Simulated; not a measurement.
# ZrO₂: states at the band edges and the Seebeck coefficient

ZrO₂ (space group Pca2₁, No. 29), a = 5.257 Å, b = 5.050 Å and c = 5.070 Å. The bands were computed in the unnamed code with r²SCAN on 8 × 8 × 8 k-points. The curves assume rigid bands and one relaxation time τ for all carriers. The cell was relaxed with PBEsol.

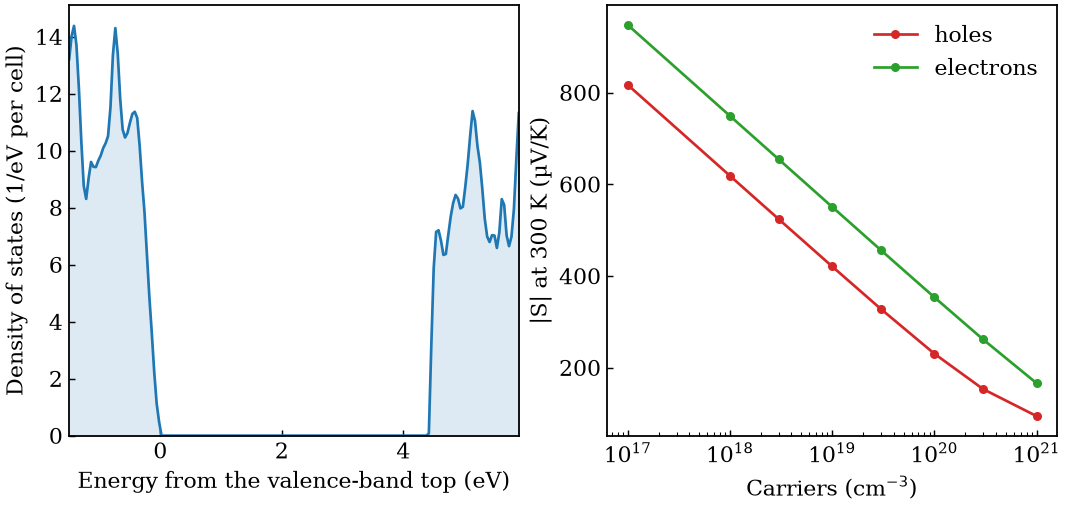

The computed gap is 4.44 eV; gaps from r²SCAN are as a rule too small. Within 0.3 eV of the edges of the gap the cell has 1.2 states below and 1.9 above, both spins counted. Where an edge holds more states, the same number of carriers leaves the Fermi level further out of the band, so |S| is larger for electrons: 354 against 231 µV/K for holes at 10²⁰ cm⁻³. A crystal with so wide a gap can hardly be doped like this; the curves show what its bands alone would give. Spin–orbit coupling is left out; it would split the bands at the edges, which can change the curves for holes most. ZrO₂ normally takes another structure (P2₁/c).

Wall times in the study that this comes from, which may hold more runs than are used here (unnamed code, r2SCAN, ZrO2, 12 atoms, k-mesh 4×4×4, cutoff 600 eV), all on 4 threads of Arm Neoverse V1, shared host:

| run | dense mesh | runs | wall time |
| --- | --- | --- | --- |
| SCF | – | 1 | 20 s |
| SCF, dense-mesh levels and bands, from a saved state | 8×8×8 | 1 | 1.7 min |
| SCF and states at listed k-points, from a saved state | – | 3 | 23 s to 2.1 min each |

Each time is that of one step. Some steps read the files of earlier runs, which need not all be listed here.
